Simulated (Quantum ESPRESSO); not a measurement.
# MnGa: parallel and opposed starts

Does MnGa prefer parallel or opposed moments, or none?

Calculated with Quantum ESPRESSO 7.5; PBE; plane waves with GBRV 1.5 PBE potentials, no spin-orbit coupling.

## (1) Starting point

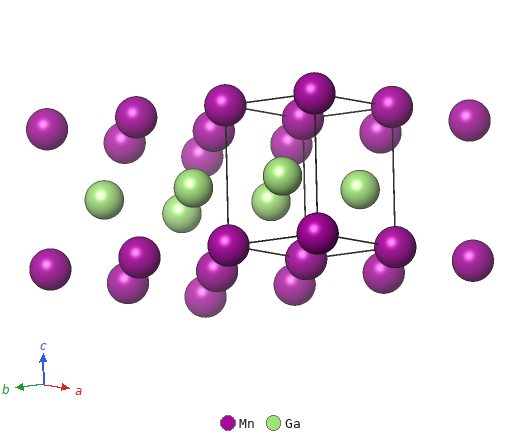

The cell as given, from a free direction (manganese purple, gallium green). 2×3×1 cells are drawn. Some periodic images of atoms are drawn too.

The cell comes from Materials Project 2023-11-01, a database of computed structures, and need not be the stable phase.

## (2) Start 1: ferro +

The signs are those of the starting moments on the seeded atoms, the atoms that are given a moment.

ASE passes magmoms on as starting_magnetization. pw.x reads values of 1 or more as Bohr magnetons; where all are smaller, it reads them as fractions of the valence charge.

pw.py

```python
from ase import Atoms
from ase.calculators.espresso import Espresso, EspressoProfile

atoms = Atoms(['Mn', 'Ga'],
    cell=[[2.7474043, 0.0, 0.0],
         [-1.37370215, 2.37932191, 0.0],
         [0.0, 0.0, 4.118838]],
    scaled_positions=[[0.0, 0.0, 0.0],
         [0.33333333, 0.66666667, 0.5]],
    pbc=True,
    magmoms=[3.5, 0.0])
input_data = {
    'control': {'calculation': 'scf', 'prefix': 'pwscf', 'outdir': './tmp', 'disk_io': 'nowf'},
    'system': {'ecutwfc': 40.0, 'ecutrho': 280.0, 'nbnd': 26, 'occupations': 'smearing', 'smearing': 'fd', 'degauss': 0.00999582, 'nspin': 2},
    'electrons': {'conv_thr': 4e-09, 'electron_maxstep': 150, 'mixing_beta': 0.3},
}
atoms.calc = Espresso(
    profile=EspressoProfile(command='mpirun -n 2 pw.x -nk 2', pseudo_dir='pseudo'),
    pseudopotentials={'Ga': 'ga_pbe_v1.4.uspp.F.UPF', 'Mn': 'mn_pbe_v1.5.uspp.F.UPF'},
    input_data=input_data,
    kpts=(12, 12, 12),
    koffset=(0, 0, 0))
energy = atoms.get_potential_energy(force_consistent=True)
print(f'free energy: {energy:.6f} eV')
print('site moments (muB):', atoms.get_magnetic_moments().round(3))
```

Run with:

```bash
$ OMP_NUM_THREADS=1 python3 pw.py > pw.log
```

Output:

```text
free energy: -8524.730930 eV
site moments (muB): [ 2.188 -0.081]

--- espresso.pwo ---
Program PWSCF v.7.5 starts

Warning: card &CELL ignored
Warning: card &FCP ignored
Warning: card &RISM ignored

     Message from routine setup:
     using ibrav=0 with symmetry is DISCOURAGED, use correct ibrav instead

     K-points division:     npool     =       2
     Subspace diagonalization in iterative solution of the eigenvalue problem:

     G-vector sticks info
     --------------------
     sticks:   dense  smooth     PW     G-vecs:    dense   smooth      PW
     Sum         511     301     91                14351     6187    1139

     Using Slab Decomposition

     bravais-lattice index     =            0
     lattice parameter (alat)  =       5.1918  a.u.
     unit-cell volume          =     181.6967 (a.u.)^3
     number of atoms/cell      =            2
     number of atomic types    =            2
     number of electrons       =        34.00
     number of Kohn-Sham states=           26
     kinetic-energy cutoff     =      40.0000  Ry
     charge density cutoff     =     280.0000  Ry
     scf convergence threshold =      4.0E-09
     mixing beta               =       0.3000
     number of iterations used =            8  plain     mixing
     Exchange-correlation=  SLA  PW   PBX  PBC
                           (   1   4   3   4   0   0   0)

     celldm(1)=   5.191842  celldm(2)=   0.000000  celldm(3)=   0.000000
     celldm(4)=   0.000000  celldm(5)=   0.000000  celldm(6)=   0.000000

     crystal axes: (cart. coord. in units of alat)
               a(1) = (   1.000000   0.000000   0.000000 )
               a(2) = (  -0.500000   0.866025   0.000000 )
               a(3) = (   0.000000   0.000000   1.499174 )

     reciprocal axes: (cart. coord. in units 2 pi/alat)
               b(1) = (  1.000000  0.577350 -0.000000 )
               b(2) = (  0.000000  1.154701  0.000000 )
               b(3) = (  0.000000 -0.000000  0.667034 )

     PseudoPot. # 1 for Mn read from file:
     mn_pbe_v1.5.uspp.F.UPF
     Pseudo is Ultrasoft + core correction, Zval = 15.0
     Generated by new atomic code, or converted to UPF format
     Using radial grid of  859 points,  6 beta functions with:
                l(1) =   0
                l(2) =   0
                l(3) =   1
                l(4) =   1
                l(5) =   2
                l(6) =   2
     Q(r) pseudized with  8 coefficients,  rinner =    0.950   0.950   0.950
                                                       0.950   0.950

     PseudoPot. # 2 for Ga read from file:
     ga_pbe_v1.4.uspp.F.UPF
     Pseudo is Ultrasoft + core correction, Zval = 19.0
     Generated by new atomic code, or converted to UPF format
     Using radial grid of  871 points,  6 beta functions with:
                l(1) =   0
                l(2) =   0
                l(3) =   1
                l(4) =   1
                l(5) =   2
                l(6) =   2
     Q(r) pseudized with  8 coefficients,  rinner =    1.250   1.250   1.250
                                                       1.250   1.250

     atomic species   valence    mass     pseudopotential
     Mn               15.00    54.93804     Mn( 1.00)
     Ga               19.00    69.72300     Ga( 1.00)

     Starting magnetic structure
     atomic species   magnetization
     Mn              0.233
     Ga              0.000

     12 Sym. Ops. (no inversion) found

   Cartesian axes

     site n.     atom                  positions (alat units)
         1        Mn     tau(   1) = (   0.0000000   0.0000000   0.0000000  )
         2        Ga     tau(   2) = (  -0.0000000   0.5773503   0.7495872  )

     number of k points=   133  Fermi-Dirac smearing, width (Ry)=  0.0100

     Number of k-points >= 100: set verbosity='high' to print them.

     Dense  grid:    14351 G-vectors     FFT dimensions: (  27,  27,  45)

     Smooth grid:     6187 G-vectors     FFT dimensions: (  24,  24,  32)

     Check: negative core charge=   -0.000042
     Generating pointlists ...
     new r_m :   0.3903 (alat units)  2.0263 (a.u.) for type    1
     new r_m :   0.3903 (alat units)  2.0263 (a.u.) for type    2

     Initial potential from superposition of free atoms

     starting charge      32.4999, renormalised to      34.0000
     Starting wfcs are   25 randomized atomic wfcs +    1 random wfcs

     Self-consistent Calculation

     iteration #  1     ecut=    40.00 Ry     beta= 0.30
     Davidson diagonalization with overlap
     ethr =  1.00E-02,  avg # of iterations =  4.7

     total energy              =    -625.02830935 Ry
     estimated scf accuracy    <       7.03560116 Ry

     total magnetization       =     2.05 Bohr mag/cell
     absolute magnetization    =     2.22 Bohr mag/cell

     iteration #  2     ecut=    40.00 Ry     beta= 0.30
     Davidson diagonalization with overlap
     ethr =  1.00E-02,  avg # of iterations =  2.0

     total energy              =    -626.55093107 Ry
     estimated scf accuracy    <       0.04809452 Ry

     total magnetization       =     2.52 Bohr mag/cell
     absolute magnetization    =     2.78 Bohr mag/cell

     iteration #  3     ecut=    40.00 Ry     beta= 0.30
     Davidson diagonalization with overlap
     ethr =  1.41E-04,  avg # of iterations =  2.8

     total energy              =    -626.55202369 Ry
     estimated scf accuracy    <       0.01967629 Ry

     total magnetization       =     2.52 Bohr mag/cell
     absolute magnetization    =     2.79 Bohr mag/cell

     [... further iterations left out ...]

     iteration # 11     ecut=    40.00 Ry     beta= 0.30
     Davidson diagonalization with overlap
     ethr =  3.11E-08,  avg # of iterations =  2.0

     total energy              =    -626.55622075 Ry
     estimated scf accuracy    <       0.00000270 Ry

     total magnetization       =     2.09 Bohr mag/cell
     absolute magnetization    =     2.40 Bohr mag/cell

     iteration # 12     ecut=    40.00 Ry     beta= 0.30
     Davidson diagonalization with overlap
     ethr =  7.94E-09,  avg # of iterations =  2.1

     total energy              =    -626.55622150 Ry
     estimated scf accuracy    <       0.00000009 Ry

     total magnetization       =     2.09 Bohr mag/cell
     absolute magnetization    =     2.40 Bohr mag/cell

     iteration # 13     ecut=    40.00 Ry     beta= 0.30
     Davidson diagonalization with overlap
     ethr =  2.73E-10,  avg # of iterations =  4.2

     total energy              =    -626.55622159 Ry
     estimated scf accuracy    <       0.00000003 Ry

     total magnetization       =     2.09 Bohr mag/cell
     absolute magnetization    =     2.40 Bohr mag/cell

     iteration # 14     ecut=    40.00 Ry     beta= 0.30
     Davidson diagonalization with overlap
     ethr =  8.19E-11,  avg # of iterations =  2.0

     Magnetic moment per site  (integrated on atomic sphere of radius R)
     atom   1 (R=0.390)  charge= 13.4975  magn=  2.1875
     atom   2 (R=0.390)  charge= 17.4443  magn= -0.0806

     End of self-consistent calculation

     Number of k-points >= 100: set verbosity='high' to print the bands.

     the Fermi energy is    16.0412 ev

!    total energy              =    -626.55622165 Ry
     estimated scf accuracy    <          7.9E-10 Ry
     smearing contrib. (-TS)   =      -0.00720790 Ry
     internal energy E=F+TS    =    -626.54901376 Ry

     The total energy is F=E-TS. E is the sum of the following terms:
     one-electron contribution =    -393.91562350 Ry
     hartree contribution      =     215.81445766 Ry
     xc contribution           =     -75.19726011 Ry
     ewald contribution        =    -373.25058780 Ry

     total magnetization       =     2.09 Bohr mag/cell
     absolute magnetization    =     2.40 Bohr mag/cell

     convergence has been achieved in  14 iterations

=------------------------------------------------------------------------------=
   JOB DONE.
=------------------------------------------------------------------------------=
```

It took 29 s on 2 MPI ranks of Intel Xeon 6975P-C (Granite Rapids), shared host; peak memory 0.33 GiB; 57 s of CPU time.

Spin moment in the atom's sphere by atom:

```csv
atom,spin moment in the atom's sphere (μB)
Mn1,2.19
Ga2,-0.08
```

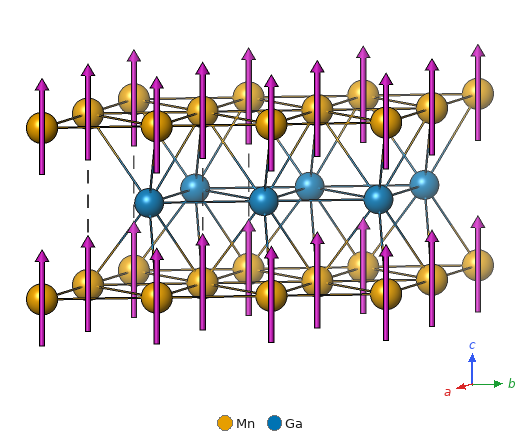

Spin moment in the atom's sphere as arrows, the longest 2.19 μB. Up and down stand for the sign. Arrows give size and sign along the axis of quantisation, drawn up and down the page. 2×3×1 cells are drawn. Some periodic images of atoms are drawn too.

Numbers from this step:

```yaml
smearing_term_ts: 0.09807 eV
magnetization: 2.091 μB
absolute_magnetization: 2.399 μB
final_state: ferromagnetic
```

## (3) Run 2, typed as antiferro q=(0,1/2,0) +−

This order needs a doubled cell of 4 atoms. The wavevector q is in fractions of the reciprocal vectors of the crystal's primitive cell, as the cells of these inputs are built from it; moments change sign between cells as cos(2π q·R).

pw.py

```python
from ase import Atoms
from ase.calculators.espresso import Espresso, EspressoProfile

atoms = Atoms(['Mn', 'Mn', 'Ga', 'Ga'],
    cell=[[2.7474043, 0.0, 0.0],
         [-2.7474043, 4.75864383, 0.0],
         [0.0, 0.0, 4.118838]],
    scaled_positions=[[0.0, 0.0, 0.0],
         [0.0, 0.5, 0.0],
         [0.33333333, 0.33333334, 0.5],
         [0.33333333, 0.83333334, 0.5]],
    pbc=True,
    magmoms=[3.5, -3.5, 0.0, 0.0])
input_data = {
    'control': {'calculation': 'scf', 'prefix': 'pwscf', 'outdir': './tmp', 'disk_io': 'nowf'},
    'system': {'ecutwfc': 40.0, 'ecutrho': 280.0, 'nbnd': 44, 'occupations': 'smearing', 'smearing': 'fd', 'degauss': 0.00999582, 'nspin': 2},
    'electrons': {'conv_thr': 8e-09, 'electron_maxstep': 150, 'mixing_beta': 0.3},
}
atoms.calc = Espresso(
    profile=EspressoProfile(command='mpirun -n 2 pw.x -nk 2', pseudo_dir='pseudo'),
    pseudopotentials={'Ga': 'ga_pbe_v1.4.uspp.F.UPF', 'Mn': 'mn_pbe_v1.5.uspp.F.UPF'},
    input_data=input_data,
    kpts=(12, 6, 12),
    koffset=(0, 0, 0))
energy = atoms.get_potential_energy(force_consistent=True)
print(f'free energy: {energy:.6f} eV')
print('site moments (muB):', atoms.get_magnetic_moments().round(3))
```

Run with:

```bash
$ OMP_NUM_THREADS=1 python3 pw.py > pw.log
```

Output:

```text
[banner, memory and clock lines left out]
free energy: -17049.449778 eV
site moments (muB): [ 2.38  -2.38   0.034 -0.034]

--- espresso.pwo ---
Program PWSCF v.7.5 starts

Warning: card &CELL ignored
Warning: card &FCP ignored
Warning: card &RISM ignored

     Message from routine setup:
     using ibrav=0 with symmetry is DISCOURAGED, use correct ibrav instead

     bravais-lattice index     =            0
     lattice parameter (alat)  =       5.1918  a.u.
     unit-cell volume          =     363.3934 (a.u.)^3
     number of atoms/cell      =            4
     number of atomic types    =            3
     number of electrons       =        68.00
     number of Kohn-Sham states=           44
     kinetic-energy cutoff     =      40.0000  Ry
     charge density cutoff     =     280.0000  Ry
     scf convergence threshold =      8.0E-09
     mixing beta               =       0.3000
     number of iterations used =            8  plain     mixing
     Exchange-correlation=  SLA  PW   PBX  PBC
                           (   1   4   3   4   0   0   0)

     celldm(1)=   5.191842  celldm(2)=   0.000000  celldm(3)=   0.000000
     celldm(4)=   0.000000  celldm(5)=   0.000000  celldm(6)=   0.000000

     crystal axes: (cart. coord. in units of alat)
               a(1) = (   1.000000   0.000000   0.000000 )
               a(2) = (  -1.000000   1.732051   0.000000 )
               a(3) = (   0.000000   0.000000   1.499174 )

     reciprocal axes: (cart. coord. in units 2 pi/alat)
               b(1) = (  1.000000  0.577350 -0.000000 )
               b(2) = (  0.000000  0.577350  0.000000 )
               b(3) = (  0.000000 -0.000000  0.667034 )

     PseudoPot. # 1 for Mn read from file:
     mn_pbe_v1.5.uspp.F.UPF
     Pseudo is Ultrasoft + core correction, Zval = 15.0

     PseudoPot. # 2 for Mn read from file:
     mn_pbe_v1.5.uspp.F.UPF
     Pseudo is Ultrasoft + core correction, Zval = 15.0

     PseudoPot. # 3 for Ga read from file:
     ga_pbe_v1.4.uspp.F.UPF
     Pseudo is Ultrasoft + core correction, Zval = 19.0

     atomic species   valence    mass     pseudopotential
     Mn               15.00    54.93804     Mn( 1.00)
     Mn1              15.00    54.93804     Mn( 1.00)
     Ga               19.00    69.72300     Ga( 1.00)

     Starting magnetic structure
     atomic species   magnetization
     Mn              0.233
     Mn1            -0.233
     Ga              0.000

      4 Sym. Ops. (no inversion) found

   Cartesian axes

     site n.     atom                  positions (alat units)
         1        Mn     tau(   1) = (   0.0000000   0.0000000   0.0000000  )
         2        Mn1    tau(   2) = (  -0.5000000   0.8660254   0.0000000  )
         3        Ga     tau(   3) = (  -0.0000000   0.5773503   0.7495872  )
         4        Ga     tau(   4) = (  -0.5000000   1.4433757   0.7495872  )

     number of k points=   175  Fermi-Dirac smearing, width (Ry)=  0.0100

     Number of k-points >= 100: set verbosity='high' to print them.

     Dense  grid:    28765 G-vectors     FFT dimensions: (  27,  60,  45)

     Smooth grid:    12403 G-vectors     FFT dimensions: (  24,  45,  32)

     Check: negative core charge=   -0.000041
     Generating pointlists ...
     new r_m :   0.3903 (alat units)  2.0263 (a.u.) for type    1
     new r_m :   0.3903 (alat units)  2.0263 (a.u.) for type    2
     new r_m :   0.3903 (alat units)  2.0263 (a.u.) for type    3

     Initial potential from superposition of free atoms

     starting charge      64.9998, renormalised to      68.0000
     Starting wfcs are   50 randomized atomic wfcs

     Self-consistent Calculation

     iteration #  1     ecut=    40.00 Ry     beta= 0.30
     Davidson diagonalization with overlap
     ethr =  1.00E-02,  avg # of iterations =  2.5

     total energy              =   -1250.36361598 Ry
     estimated scf accuracy    <      13.36426389 Ry

     total magnetization       =     0.00 Bohr mag/cell
     absolute magnetization    =     4.68 Bohr mag/cell

     iteration #  2     ecut=    40.00 Ry     beta= 0.30
     Davidson diagonalization with overlap
     ethr =  1.00E-02,  avg # of iterations =  2.0

     total energy              =   -1253.08025878 Ry
     estimated scf accuracy    <       0.14449010 Ry

     total magnetization       =     0.00 Bohr mag/cell
     absolute magnetization    =     5.65 Bohr mag/cell

     [... further iterations left out ...]

     iteration # 15     ecut=    40.00 Ry     beta= 0.30
     Davidson diagonalization with overlap
     ethr =  1.32E-10,  avg # of iterations =  2.3

     total energy              =   -1253.11155524 Ry
     estimated scf accuracy    <       0.00000002 Ry

     total magnetization       =    -0.00 Bohr mag/cell
     absolute magnetization    =     5.21 Bohr mag/cell

     iteration # 16     ecut=    40.00 Ry     beta= 0.30
     Davidson diagonalization with overlap
     ethr =  2.94E-11,  avg # of iterations =  2.1

     Magnetic moment per site  (integrated on atomic sphere of radius R)
     atom   1 (R=0.390)  charge= 13.4942  magn=  2.3802
     atom   2 (R=0.390)  charge= 13.4942  magn= -2.3803
     atom   3 (R=0.390)  charge= 17.4513  magn=  0.0344
     atom   4 (R=0.390)  charge= 17.4513  magn= -0.0344

     End of self-consistent calculation

     Number of k-points >= 100: set verbosity='high' to print the bands.

     the Fermi energy is    16.2512 ev

!    total energy              =   -1253.11155527 Ry
     estimated scf accuracy    <          3.0E-09 Ry
     smearing contrib. (-TS)   =      -0.01674422 Ry
     internal energy E=F+TS    =   -1253.09481105 Ry

     The total energy is F=E-TS. E is the sum of the following terms:
     one-electron contribution =    -787.88868863 Ry
     hartree contribution      =     431.72093458 Ry
     xc contribution           =    -150.42588192 Ry
     ewald contribution        =    -746.50117508 Ry

     total magnetization       =    -0.00 Bohr mag/cell
     absolute magnetization    =     5.21 Bohr mag/cell

     convergence has been achieved in  16 iterations
```

Elapsed: 3 min, on 2 MPI ranks; peak memory 0.68 GiB; 6 min of CPU time.

Spin moment in the atom's sphere by atom:

```csv
atom,spin moment in the atom's sphere (μB)
Mn1,2.38
Mn2,-2.38
Ga3,0.03
Ga4,-0.03
```

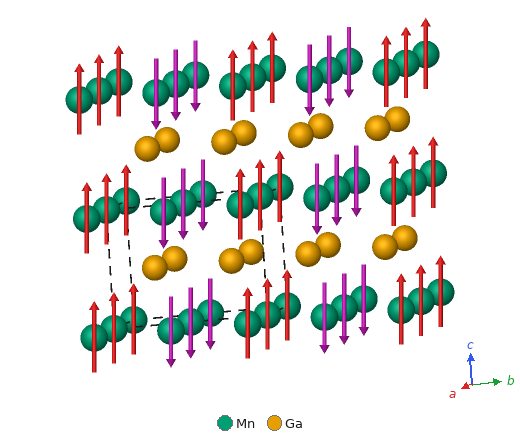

Spin moment in the atom's sphere as arrows, the longest 2.38 μB. Up and down stand for the sign. Arrows give size and sign along the axis of quantisation, drawn up and down the page. The two directions have two colours. 2×2×2 cells are drawn. Some periodic images of atoms are drawn too.

Read from the output:

| Item | Value |
| --- | --- |
| smearing term TS | 0.2278 eV |
| magnetization | 0 μB |
| absolute magnetization | 5.207 μB |
| final state | antiferromagnetic |

(Continued in part 2 of 2.)

[Logs and program files are shortened in this print: banners, set-up blocks, solver, clock and traceback lines can be left out without a mark of their own.]

[Logs are printed without paths, hosts, clocks, repeated set-up lines and the standing remarks that a program may print on its own settings, such as how far it seeks lower states.]

[Hosts, paths, dates, database ids (printed as entryN), source tags and the programs' standing remarks are cut or masked in the printed files.]

[Where a cell is said to come from a database of computed structures, the database is the Materials Project.]
